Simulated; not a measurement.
# The substitutional impurity Ta_Al in Al2HgS4 (I-4) at charge +2, part 2 of 2

One charge state (+2) of a substitutional impurity in Al2HgS4 (I-4), run in a cell of 56 host atoms with 1 Al taken out and 1 Ta put in.

Plane-wave PAW DFT, PBEsol; relaxation and single points of a defect supercell at fixed charge in a uniform background.

So far: Set-up; Geometry, PBEsol.

## (3) Single point

Level of this step: plane-wave PAW DFT, PBEsol; single point of a charged defect supercell on the structure relaxed with PBEsol.

This run also reports how far each state near the gap is spread.

The input, qp2.point/input.yaml:

```yaml
crystal:
  checkpoint: "../qp2.relax.run"
  host: checkpoint
total_charge: 2
basis:
  ecutwfc: 420
  xc_grid: 2
hamiltonian:
  xc: pbesol
kpoints:
  mp_grid: { grid: [1, 1, 1], shift: [0.25, 0.25, 0.25] }
scf:
  occupations: { method: fixed }
  max_iter: 100
output:
  forces: true
  eigenvalues: true
  charged_corrections:
    epsilon: [6.12, 6.12, 5.71]
    static_epsilon: [10.48, 10.48, 9.47]
    defect_position: [0.625, 0.375, 0.75]
  eigenstates: { localisation: true }
  populations: true
  band_densities: [{ bands: [v1, v1] }, { bands: [c1, c1] }]
  write_density: true
  write_potential: true
  volumetric_format: npy
checkpoint:
  read: "../qp2.relax.run"
  write: "../qp2.point.run"
  compress: false
  write_wavefunctions: false
  write_every: 100000
```

Run with:

```console
> dft run input.yaml --threads 4 --pin off --max-ram 6594MiB --backend cpu --events-out ev --progress --plain --runs-dir out
```

Numbers of over 12 decimals in the logs are rounded to 6 here.

The program printed:

```text
[...]
crystal.checkpoint: the structure is that of <dir>, a `relax` run, at its step 7: its result, under pbesol at a charge of 2 e; 56 atoms read, 0 with a starting moment; crystal.structure_sha256 for this input is
[...]
Crystal: 56 atoms, lattice volume = 1238.615 Å³
Basis set: ecut = 420 eV, 24211 PW (Γ), exchange–correlation on 180×180×180 points (8 copies of the dense FFT grid, shifted against one another)
Bands: 260, of which v1, the nominal top of the filled ones, is band 204 counted from 1 (203 counted from 0)
Symmetry: 1 space group operations
[...]
k-points: 1
[...]
Stability of the state it starts from, as read at its close in the unpolarized treatment: not read negative (Ritz values of 1 − χ₀K, real part plus size of imaginary part, from 1.1 to 1.6, by its mixing steps under no symmetry)
[...]
SCF iter   1: F=—  HF=-155393.882517 eV  |F-HF|=—  |Δ(HF+E_count)|=         —  Δρ=2.28e-6  dr2=8.82e-8  ethr=6.84e-11  ⟨swp⟩=3.0  Hψ=631  notcnv=0
[...]
SCF iter   2: F=-155393.882517 eV  HF=-155393.882517 eV  |F-HF|=1.73e-8  |Δ(HF+E_count)|=   1.92e-8  Δρ=1.36e-6  dr2=3.20e-8  ethr=2.16e-11  ⟨swp⟩=7.0  Hψ=1374  notcnv=0
SCF 1 converged in 2 iterations: F = -155393.882517 eV  dr2 = 3.20e-8
[...]
SCF converged after 2 iterations
Free energy (F): -155393.882517 eV
[...]
Internal energy: -155393.882517 eV  (E = F + TS)
E sigma→0 (E₀):  -155393.882517 eV
Fermi energy:    5.080388 eV
[...]
--- Forces (eV/Å), atoms counted from 1 ---
  atom   1  Al    -0.00015244     0.00024542     0.00206662
  atom   2  Al     0.00079690     0.00084161     0.00054470
  [... 6 atoms left out ...]
  atom   9  Al    -0.00055883     0.00099416    -0.00031039
  [... 4 atoms left out ...]
  atom  14  S      0.00246310    -0.00228530    -0.00217572
  [... 15 atoms left out ...]
  atom  30  Al     0.00023224    -0.00060750     0.00048952
  [... 5 atoms left out ...]
  atom  36  Ta    -0.00003841    -0.00107431     0.00086982
  atom  37  Al     0.00209638    -0.00100171     0.00030586
  [... 1 atom left out ...]
  atom  39  S     -0.00228013    -0.00288420     0.00221314
  [... 1 atom left out ...]
  atom  41  S     -0.00342942     0.00239888    -0.00200058
  [... 2 atoms left out ...]
  atom  44  Al    -0.00165096     0.00044914    -0.00002639
  atom  45  Hg     0.00245488     0.00006482     0.00015632
  [... 8 atoms left out ...]
  atom  54  S      0.00184597     0.00258844     0.00193668
  [... 2 atoms left out ...]
  max |Σ_I F_I| component: 1.05e-5 eV/Å
[...]
F Makov-Payne    = n/a  (the rows are of the electrons' constant alone; dft place-levels tells what screens the charge)
[...]
--- Band table (eV) ---
[...]
--- Löwdin populations: 56 sites ---
  site symbol       q [e]
     0     Al      2.4503
     1     Al      2.4302
  [... 6 atoms left out ...]
     8     Al      2.4326
  [... 4 atoms left out ...]
    13      S      6.3045
  [... 15 atoms left out ...]
    29     Al      2.4326
  [... 5 atoms left out ...]
    35     Ta     12.1155
    36     Al      2.4326
  [... 1 atom left out ...]
    38      S      6.3045
  [... 1 atom left out ...]
    40      S      6.3046
  [... 2 atoms left out ...]
    43     Al      2.4326
    44     Hg     18.8466
  [... 8 atoms left out ...]
    53      S      6.3046
  [... 2 atoms left out ...]
  spilling = 0.009215 (of n_electrons = 408.000000)
--- Band densities, each state counted as filled ---
  window                                       electrons  max residual (eV)  cut levels
  bands: [v1, v1]                               2.000000             1.2e-9           0
  bands: [c1, c1]                               2.000000             5.5e-5           0
```

The job ended after 17 s (4 threads of Arm Neoverse V1, shared host; peak memory 2.1 GiB).

From eigenstates.tsv, first k-point; energies on the run's zero. The participation number counts the atoms that a state is spread over, of 56; bands count from 0.

```csv
spin,band,energy (eV),occupation,participation,largest share on,share
both,198,4.966,2.00,32.2,S46,0.06
both,199,4.981,2.00,28.2,S49,0.07
both,200,5.036,2.00,33.5,S4,0.05
both,201,5.071,2.00,29.3,S25,0.07
both,202,5.075,2.00,34.7,S56,0.05
both,203,5.080,2.00,28.6,S47,0.07
both,204,6.938,0.00,4.4,Ta36,0.46
both,205,7.456,0.00,4.5,Ta36,0.45
both,206,7.980,0.00,9.6,Ta36,0.29
both,207,8.084,0.00,7.7,Ta36,0.33
both,208,8.121,0.00,12.1,Ta36,0.25
```

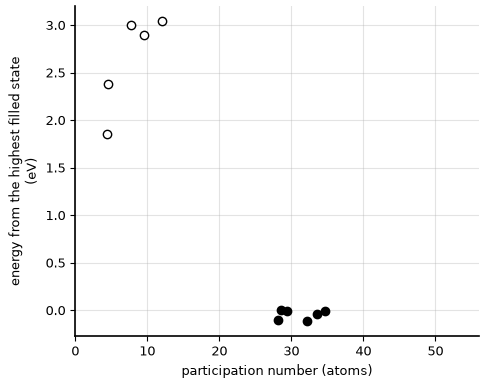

States next to the filling edge at the first k-point: energy against spread. Filled marks are occupied, open marks empty.

Under PBEsol at one point at (¼, ¼, ¼), the highest filled state is spread over 29 of 56 atoms, and the lowest empty one, 1.86 eV above it, is spread over 4 of 56 atoms.

Valence electrons by atom (Löwdin), nearest atoms first, with the excess over far atoms of the same element, which can also hold differences between inequivalent host sites (the log counts sites from 0):

```csv
atom,distance from the centre (Å),electrons,excess
Ta36,0.01,12.116,-
S14,2.28,6.305,-0.111
S41,2.28,6.305,-0.111
S54,2.29,6.305,-0.111
S39,2.29,6.304,-0.111
Al9,3.83,2.433,-0.015
Al30,3.83,2.433,-0.015
Al44,3.84,2.433,-0.015
```

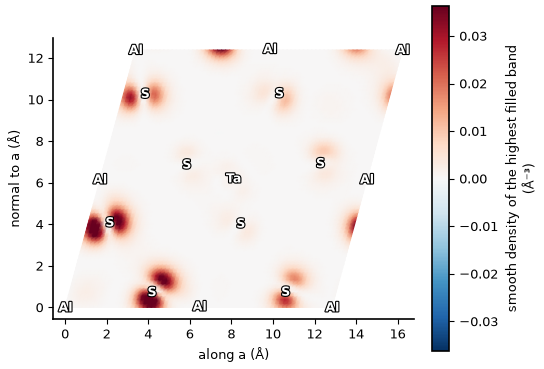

Smooth density of the highest filled band in the ab plane at fractional z = 0.750, through the centre, with atoms of Al and S and Ta within 0.45 Å of it.

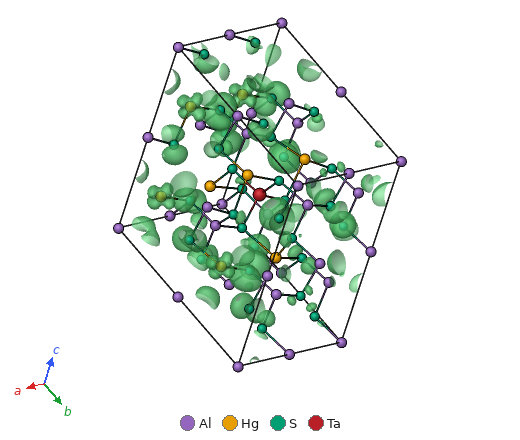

Surface of smooth density of the highest filled band = 0.007 Å⁻³, which holds about 50 % of the integral of its size. Bonds to atoms that aren't drawn are left out.

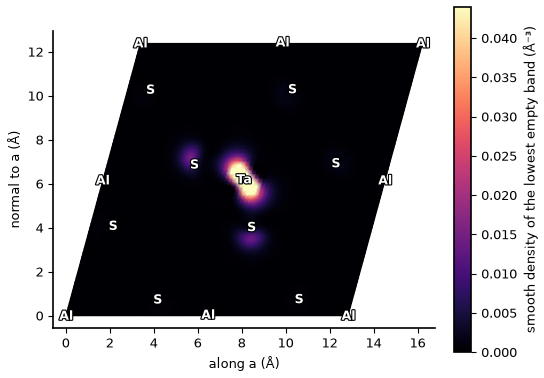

Smooth density of the lowest empty band in the ab plane at fractional z = 0.750, through the centre, with atoms of Al and S and Ta within 0.45 Å of it.

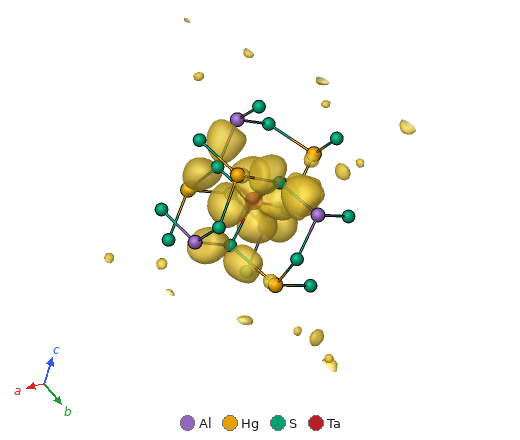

Surface of smooth density of the lowest empty band = 0.0067 Å⁻³, which holds about 70 % of the integral of its size. Atoms within 5.5 Å of the centre are drawn.

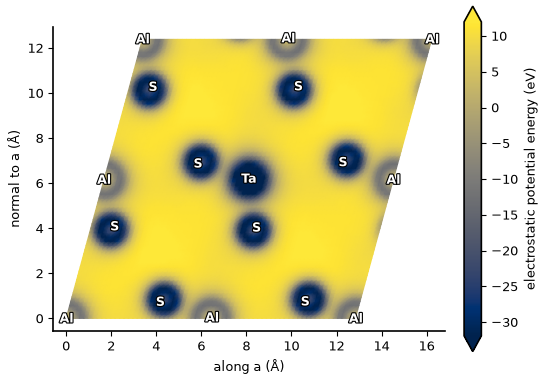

Electrostatic potential energy in the ab plane at fractional z = 0.750, through the centre, with atoms of Al and S and Ta within 0.45 Å of it. With pseudopotentials it is smooth inside the atoms' cores, unlike the true potential.

From the caveats of place-levels on the PBEsol run of this state at one point at (¼, ¼, ¼), each cut to its opening words:

- charge +2: how wide its charge is, is not read beside other atoms or cores, and a band state would take no correction
- charge +2: its displacements don't fall off away from the defect: farther atoms stand 0.036 Å off the host's places

## (4) Summary of results

```yaml
charge: +2
total_moment: none, the run has no spin polarisation
energy_gained_in_the_first_finished_relaxation_of_this_state_as_set_up: 1.67 eV, from the randomly displaced start
largest_displacement_from_the_ideal_sites: 0.30 Å
neighbours_of_ta36: S 2.28, S 2.28, S 2.28, S 2.28, Al 3.83, Al 3.83, Al 3.83, Al 3.83 Å
correction_by_place_levels_image_charge_and_alignment_pbesol: 1.01 eV
move_of_ta36_off_its_site: 0.00 Å
highest_filled_state_at_the_first_k_point: spread over 29 of 56 atoms
lowest_empty_state_at_the_first_k_point: 1.86 eV above it, spread over 4 of 56 atoms
```

At charge +2 the cell relaxes by 1.67 eV from its start (a figure that depends in part on that start) in its first finished relaxation; after the last one (PBEsol) atoms stand up to 0.30 Å from the ideal sites; at the first k-point the highest filled state is spread over 29 of 56 atoms and the lowest empty one lies 1.86 eV above it. place-levels (PBEsol) holds charge +2 at 0 μB, and puts (+2/+1) at 1.34 eV above the valence top, with a gap of 2.14 eV. The energy fell by 1.673 eV from the randomly displaced start; against the sites as typed, Hg45 ends farthest off, by 0.30 Å, once the mean shift is taken out. Keep in mind: one k-point off the zone centre stands for the whole zone; PBEsol makes the gap too small and tends to spread out bound carriers; spin–orbit coupling, which can matter with heavy atoms, is left out.

[Logs are printed without paths, hosts, clocks, repeated set-up lines and the standing remarks that a program may print on its own settings, such as how far it seeks lower states.]

[Hosts, paths, dates, database ids (printed as entryN), source tags and the programs' standing remarks are cut or masked in the printed files.]

[A defect's name tells the site on which it was built; relaxed atoms can leave that site.]

[For some hosts the program warned that the k-mesh of the response run may be too coarse for force constants and the static dielectric constant; such warnings are not shown here.]
